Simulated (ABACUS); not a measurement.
**Band-structure run of Nb**

System: Nb (1 atom in the cell).
Method: Kohn-Sham DFT of a periodic cell, LDA, PseudoDojo NC SR 0.4.1 LDA standard, no spin polarisation (ABACUS 3.10.1).

The structure derives from an entry of the Crystallography Open Database. It belongs to a series of runs on one base structure; here: bands on the converged density.

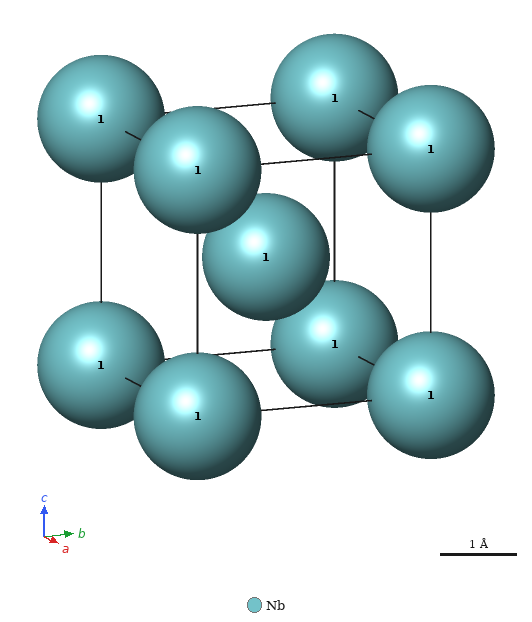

Fig. 1: The input geometry (spheres-only view of the cell 2 times as large as that of the calculation, set on its symmetry axes, seen slightly off an axis; atoms are numbered from 1 in the order of the input).

Input:
```
INPUT_PARAMETERS
suffix              Nb
calculation         nscf
basis_type          lcao
pseudo_dir          ./
orbital_dir         ./
symmetry            -1
dft_functional      pz
ecutwfc             100.0
pseudo_rcut         10
nspin               1
nbands              17
ks_solver           scalapack_gvx
smearing_method     fd
smearing_sigma      0.00367493
scf_thr             1e-07
scf_nmax            100
mixing_type         broyden
mixing_beta         0.7
init_chg            file
out_band            1
```

File STRU:
```
ATOMIC_SPECIES
Nb 92.9064 Nb.upf

NUMERICAL_ORBITAL
Nb_confined-atom_7au_3s2p2d1f.orb

LATTICE_CONSTANT
1.8897261246

LATTICE_VECTORS
1.6639500000 1.6639500000 1.6639500000
-1.6639500000 1.6639500000 1.6639500000
-1.6639500000 -1.6639500000 1.6639500000

ATOMIC_POSITIONS
Direct

Nb
0.0
1
0.0000000000 0.0000000000 0.0000000000 1 1 1
```

File KPT:
```
K_POINTS
8
Line
0.00000000 0.00000000 0.00000000 10 // G
-0.50000000 -0.50000000 -0.50000000 10 // H
0.00000000 0.00000000 -0.50000000 10 // N
0.00000000 0.00000000 0.00000000 10 // G
-0.25000000 0.25000000 -0.25000000 10 // P
-0.50000000 -0.50000000 -0.50000000 1 // H
-0.25000000 0.25000000 -0.25000000 10 // P
0.00000000 0.00000000 -0.50000000 1 // N
```

Launched with:
```bash
OMP_NUM_THREADS=1 mpirun -np 4 abacus > log
```

What the program printed:
```
ABACUS v3.10.1

               Atomic-orbital Based Ab-initio Computation at UStc

 ------------------------------------------------------------------------------------

 READING GENERAL INFORMATION
                           global_out_dir = OUT.Nb/
                           global_in_card = INPUT
                               pseudo_dir = ./
                              orbital_dir = ./
                                    DSIZE = 4
                                    GSIZE = 1

 READING UNITCELL INFORMATION
                                    ntype = 1
                  lattice constant (Bohr) = 1.88973
              lattice constant (Angstrom) = 1

 READING ATOM TYPE 1
                               atom label = Nb
                      L=0, number of zeta = 3
                      L=1, number of zeta = 2
                      L=2, number of zeta = 2
                      L=3, number of zeta = 1
             number of atom for this type = 1

                        TOTAL ATOM NUMBER = 1
DIRECT COORDINATES
    atom                   x                   y                   z     mag                  vx                  vy                  vz
taud_Nb1            0.0000000000        0.0000000000        0.0000000000  0.0000        0.0000000000        0.0000000000        0.0000000000

                          Volume (Bohr^3) = 124.359
                             Volume (A^3) = 18.4281

 Lattice vectors: (Cartesian coordinate: in unit of a_0)
             +1.66395            +1.66395            +1.66395
             -1.66395            +1.66395            +1.66395
             -1.66395            -1.66395            +1.66395
 Reciprocal vectors: (Cartesian coordinate: in unit of 2 pi/a_0)
             +0.30049                  -0            +0.30049
             -0.30049            +0.30049                  -0
                   +0            -0.30049            +0.30049
 The esolver type has been set to : ksdft_lcao

                PAO radial cut off (Bohr) = 10

 Read in pseudopotential file is Nb.upf
                     pseudopotential type = NC
          exchange-correlation functional = SLAPWNOGXNOGC
                 nonlocal core correction = 1
                        valence electrons = 13
                                     lmax = 2
                           number of zeta = 4
                     number of projectors = 6
                           L of projector = 0
                           L of projector = 0
                           L of projector = 1
                           L of projector = 1
                           L of projector = 2
                           L of projector = 2
 XC functional updated to : pz
          exchange-correlation functional = PZ
     initial pseudo atomic orbital number = 10

 SETUP THE ELECTRONS NUMBER
            electron number of element Nb = 13
      total electron number of element Nb = 13
            AUTOSET number of electrons:  = 13
                           occupied bands = 7
                                   NLOCAL = 26
                                   NBANDS = 17
                                   NBANDS = 17
                                   NLOCAL = 26

%%%%%%%%%%%%%%%%%%%%%%%%%%%%%%%%%%%%%%%%%%%%%%%%%%%%%%%%%%%%%%%%%%%%%%%%%%%%%%%%%%%%%%%%%%%%%%%%%%%%%%%%%%
 Warning: the number of valence electrons in pseudopotential > 5 for Nb: [Kr] 4d4 5s1
 Pseudopotentials with additional electrons can yield (more) accurate outcomes, but may be less efficient.
 If you're confident that your chosen pseudopotential is appropriate, you can safely ignore this warning.
%%%%%%%%%%%%%%%%%%%%%%%%%%%%%%%%%%%%%%%%%%%%%%%%%%%%%%%%%%%%%%%%%%%%%%%%%%%%%%%%%%%%%%%%%%%%%%%%%%%%%%%%%%

 SETUP THE PLANE WAVE BASIS
 energy cutoff for charge/potential (unit:Ry) = 400
            fft grid for charge/potential = [ 36, 36, 36 ]
                        fft grid division = [ 3, 3, 3 ]
        big fft grid for charge/potential = [ 12, 12, 12 ]
                                     nbxx = 432
                                     nrxx = 11664

 SETUP PLANE WAVES FOR CHARGE/POTENTIAL
                    number of plane waves = 16757
                         number of sticks = 889

 PARALLEL PW FOR CHARGE/POTENTIAL
     PROC   COLUMNS(POT)             PW
        1            222           4190
        2            223           4189
        3            222           4189
        4            222           4189
 --------------- sum -------------------
        4            889          16757
                            number of |g| = 185
                                  max |g| = 36.1176
                                  min |g| = 0

----------- Double Check Mixing Parameters Begin ------------
mixing_type: broyden
mixing_beta: 0.7
mixing_gg0: 1
mixing_gg0_min: 0.1
mixing_ndim: 8
----------- Double Check Mixing Parameters End ------------

 SETUP K-POINTS
                                    nspin = 1
                                   nkstot = 62
K-POINTS DIRECT COORDINATES
 KPOINTS    DIRECT_X    DIRECT_Y    DIRECT_Z  WEIGHT
       1  0.00000000  0.00000000  0.00000000  1.0000
       2 -0.05000000 -0.05000000 -0.05000000  1.0000
       3 -0.10000000 -0.10000000 -0.10000000  1.0000
       4 -0.15000000 -0.15000000 -0.15000000  1.0000
       5 -0.20000000 -0.20000000 -0.20000000  1.0000
       6 -0.25000000 -0.25000000 -0.25000000  1.0000
       7 -0.30000000 -0.30000000 -0.30000000  1.0000
       8 -0.35000000 -0.35000000 -0.35000000  1.0000
       9 -0.40000000 -0.40000000 -0.40000000  1.0000
      10 -0.45000000 -0.45000000 -0.45000000  1.0000
      11 -0.50000000 -0.50000000 -0.50000000  1.0000
      12 -0.45000000 -0.45000000 -0.50000000  1.0000
      13 -0.40000000 -0.40000000 -0.50000000  1.0000
      14 -0.35000000 -0.35000000 -0.50000000  1.0000
      15 -0.30000000 -0.30000000 -0.50000000  1.0000
      16 -0.25000000 -0.25000000 -0.50000000  1.0000
      17 -0.20000000 -0.20000000 -0.50000000  1.0000
      18 -0.15000000 -0.15000000 -0.50000000  1.0000
      19 -0.10000000 -0.10000000 -0.50000000  1.0000
      20 -0.05000000 -0.05000000 -0.50000000  1.0000
      21  0.00000000  0.00000000 -0.50000000  1.0000
      22  0.00000000  0.00000000 -0.45000000  1.0000
      23  0.00000000  0.00000000 -0.40000000  1.0000
      24  0.00000000  0.00000000 -0.35000000  1.0000
      25  0.00000000  0.00000000 -0.30000000  1.0000
      26  0.00000000  0.00000000 -0.25000000  1.0000
      27  0.00000000  0.00000000 -0.20000000  1.0000
      28  0.00000000  0.00000000 -0.15000000  1.0000
      29  0.00000000  0.00000000 -0.10000000  1.0000
      30  0.00000000  0.00000000 -0.05000000  1.0000
[... 32 further k points ...]

           k-point number in this process = 62
       minimum distributed K point number = 62

[... K-POINTS CARTESIAN COORDINATES: 62 rows ...]

[... K-POINTS DIRECT COORDINATES: 62 rows ...]

 SETUP PLANE WAVES FOR WAVE FUNCTIONS
     energy cutoff for wavefunc (unit:Ry) = 100
              fft grid for wave functions = [ 36, 36, 36 ]
                    number of plane waves = 2779
                         number of sticks = 265

 PARALLEL PW FOR WAVE FUNCTIONS
     PROC   COLUMNS(POT)             PW
        1             66            694
        2             66            694
        3             66            694
        4             67            697
 --------------- sum -------------------
        4            265           2779

 SET NONLOCAL PSEUDOPOTENTIAL PROJECTORS
 max number of nonlocal projetors among all species is 6

 -------------------------------------------
 NONSELF-CONSISTENT
 -------------------------------------------

 SETUP SEARCHING RADIUS FOR PROGRAM TO SEARCH ADJACENT ATOMS
                  longest orb rcut (Bohr) = 7
   longest nonlocal projector rcut (Bohr) = 1.54
                     search radius (Bohr) = 17.1
              searching radius is (Bohr)) = 17.1
         searching radius unit is (Bohr)) = 1.89
                         PeriodicBoundary = 1
                        Radius(unit:lat0) = 9.04
                                   glayer = [ 5, 5, 5 ]
                             glayer_minus = [ 4, 4, 4 ]

Find the coordinate range of the input atom(unit:lat0).
                                  min_tau = [ -20, -20, -20 ]
                                  max_tau = [ 20, 20, 20 ]
                                BoxNumber = [ 9, 9, 9 ]

 SETUP EXTENDED REAL SPACE GRID FOR GRID INTEGRATION
                          real space grid = [ 36, 36, 36 ]
                 big cell numbers in grid = [ 12, 12, 12 ]
             meshcell numbers in big cell = [ 3, 3, 3 ]
                        extended fft grid = [ 19, 19, 19 ]
                dimension of extened grid = [ 51, 51, 51 ]
                            UnitCellTotal = 125
              Atom number in sub-FFT-grid = 1
    Local orbitals number in sub-FFT-grid = 26
                                ParaV.nnr = 15041
                                 init_chg = file
 try to read charge from file
 Read in the charge density: OUT.Nb//Nb-CHARGE-DENSITY.restart

 LCAO ALGORITHM --------------- ION=   1  ELEC=   1--------------------------------
[... levels at 62 k points of this process ...]

 Density error is 0.00000000000
----------------------------------------------------------
     Energy           Rydberg                 eV
----------------------------------------------------------
 E_KohnSham     -124.7334900784      -1697.0861964922
 E_KS(sigma->0) -124.7327780386      -1697.0765086948
 E_Harris       -124.7334900784      -1697.0861964922
 E_band         -5.4676570562        -74.3912906744
 E_one_elec     -16.1265431062       -219.4128752863
 E_Hartree      15.2025412462        206.8411850278
 E_xc           -26.0106243944       -353.8927003012
 E_Ewald        -97.7974397446       -1330.6024303376
 E_entropy(-TS) -0.0014240794        -0.0193755949
 E_descf        0.0000000000         0.0000000000
 E_exx          0.0000000000         0.0000000000
 E_Fermi        1.2953818180         17.6245738104
----------------------------------------------------------

 charge density convergence is achieved
 final etot is -1697.0861965 eV
 EFERMI = 17.624573810 eV

 STATE ENERGY(eV) AND OCCUPATIONS    NSPIN == 1
 1/62 kpoint (Cartesian) = 0.0000 0.0000 0.0000 (529 pws)
       1       -36.9864      0.0322581
       2       -12.3892      0.0322581
       3       -12.3892      0.0322581
       4       -12.3892      0.0322581
       5        11.3885      0.0322581
       6        17.6101      0.0184418
       7        17.6101      0.0184418
       8        17.6101      0.0184418
       9        20.4414    1.10056e-26
      10        20.4414    1.10056e-26
      11        31.5660        0.00000
      12        31.5660        0.00000
      13        31.5660        0.00000
      14        44.5603        0.00000
      15        44.5603        0.00000
      16        44.7324        0.00000
      17        44.7324        0.00000

 2/62 kpoint (Cartesian) = 0.0000 0.0000 -0.030049 (526 pws)
       1       -36.9755      0.0322581
       2       -12.4360      0.0322581
       3       -12.4098      0.0322581
       4       -12.4098      0.0322581
       5        11.5896      0.0322581
       6        17.5894      0.0215772
       7        17.5894      0.0215772
       8        17.7001     0.00583143
       9        20.1459    4.05770e-24
      10        20.5475    1.31971e-27
      11        31.8477        0.00000
      12        31.9279        0.00000
      13        31.9279        0.00000
      14        40.9454        0.00000
      15        44.5637        0.00000
      16        44.5637        0.00000
      17        45.3814        0.00000

 3/62 kpoint (Cartesian) = 0.0000 0.0000 -0.060098 (521 pws)
       1       -36.9443      0.0322581
       2       -12.5635      0.0322581
       3       -12.4699      0.0322581
       4       -12.4699      0.0322581
       5        12.1640      0.0322581
       6        17.5595      0.0253606
       7        17.5595      0.0253606
       8        17.9677    3.37191e-05
       9        19.3713    2.16995e-17
      10        20.8380    3.95841e-30
      11        32.5572        0.00000
      12        32.9488        0.00000
      13        32.9488        0.00000
      14        37.7568        0.00000
      15        43.8562        0.00000
      16        43.8562        0.00000
      17        47.5178        0.00000

 4/62 kpoint (Cartesian) = 0.0000 0.0000 -0.090147 (517 pws)
       1       -36.8968      0.0322581
       2       -12.7387      0.0322581
       3       -12.5645      0.0322581
       4       -12.5645      0.0322581
       5        13.0211      0.0322581
       6        17.5984      0.0202628
       7        17.5984      0.0202628
       8        18.3426    1.87193e-08
       9        18.4048    5.39163e-09
      10        21.2076    2.43584e-33
      11        33.4502        0.00000
      12        34.4238        0.00000
      13        34.4238        0.00000
      14        34.8795        0.00000
      15        42.3567        0.00000
      16        42.3567        0.00000
      17        49.2836        0.00000

 5/62 kpoint (Cartesian) = 0.0000 0.0000 -0.12020 (521 pws)
       1       -36.8389      0.0322581
       2       -12.9216      0.0322581
       3       -12.6850      0.0322581
       4       -12.6850      0.0322581
       5        13.9718      0.0322581
       6        17.2516      0.0322395
       7        17.7897     0.00114467
       8        17.7897     0.00114467
       9        18.9953    4.00224e-14
      10        21.5535    2.41231e-36
      11        32.7829        0.00000
      12        34.3636        0.00000
      13        35.7534        0.00000
      14        35.7534        0.00000
      15        40.8459        0.00000
      16        40.8459        0.00000
      17        47.0696        0.00000

 6/62 kpoint (Cartesian) = 0.0000 0.0000 -0.15024 (513 pws)
       1       -36.7774      0.0322581
       2       -13.0777      0.0322581
       3       -12.8204      0.0322581
       4       -12.8204      0.0322581
       5        14.7587      0.0322581
       6        16.2215      0.0322581
       7        18.1934    3.70020e-07
       8        18.1934    3.70020e-07
       9        19.7113    2.41831e-20
      10        21.8184    1.20696e-38
      11        32.0212        0.00000
      12        35.2273        0.00000
      13        35.2884        0.00000
      14        35.2884        0.00000
      15        41.4213        0.00000
      16        41.4213        0.00000
      17        45.0354        0.00000

[... levels at 56 further k points ...]

 --------------------------------------------
 !FINAL_ETOT_IS -1697.086196492211 eV
 --------------------------------------------

 Output bands in file: OUT.Nb/BANDS_1.dat
```

Standard output:
```
ABACUS v3.10.1

               Atomic-orbital Based Ab-initio Computation at UStc

 dft_functional readin is: pz
 dft_functional in pseudopot file is: SLAPWNOGXNOGC
 Please make sure this is what you need

%%%%%%%%%%%%%%%%%%%%%%%%%%%%%%%%%%%%%%%%%%%%%%%%%%%%%%%%%%%%%%%%%%%%%%%%%%%%%%%%%%%%%%%%%%%%%%%%%%%%%%%%%
 Warning: the number of valence electrons in pseudopotential > 5 for Nb: [Kr] 4d4 5s1
 Pseudopotentials with additional electrons can yield (more) accurate outcomes, but may be less efficient.
 If you're confident that your chosen pseudopotential is appropriate, you can safely ignore this warning.
%%%%%%%%%%%%%%%%%%%%%%%%%%%%%%%%%%%%%%%%%%%%%%%%%%%%%%%%%%%%%%%%%%%%%%%%%%%%%%%%%%%%%%%%%%%%%%%%%%%%%%%%%

 UNIFORM GRID DIM        : 36 * 36 * 36
 UNIFORM GRID DIM(BIG)   : 12 * 12 * 12
 ---------------------------------------------------------
 ---------------------------------------------------------
 SPIN    KPOINTS         PROCESSORS  THREADS     NBASE
 1       62              4           4           26
 ---------------------------------------------------------
 Use Systematically Improvable Atomic bases
 ---------------------------------------------------------
 ELEMENT ORBITALS        NBASE       NATOM       XC
 Nb      3s2p2d1f-7au    26          1
 ---------------------------------------------------------
 Initial plane wave basis and FFT box
 ---------------------------------------------------------
 -------------------------------------------
 NONSELF-CONSISTENT :
 -------------------------------------------
 START CHARGE      : file
 ITER       ETOT/eV          EDIFF/eV         DRHO     TIME/s
 GV1     -1.69708620e+03   0.00000000e+00   0.0000e+00   0.53
```

Results in brief:

- outcome: converged
- space group (tolerance 0.01 Å): Im-3m (229)
- electrons treated: 13
- Fermi energy of the self-consistent step: 17.274 eV
- hardware: 4 threads of Intel Xeon (Sapphire Rapids), 16 GiB of memory available, shared host
- wall time: 0.99 s (CPU time 3.6 s)
- peak memory: 0.36 GiB

Notes:

Points of doubt noted for this run: home made orbitals.
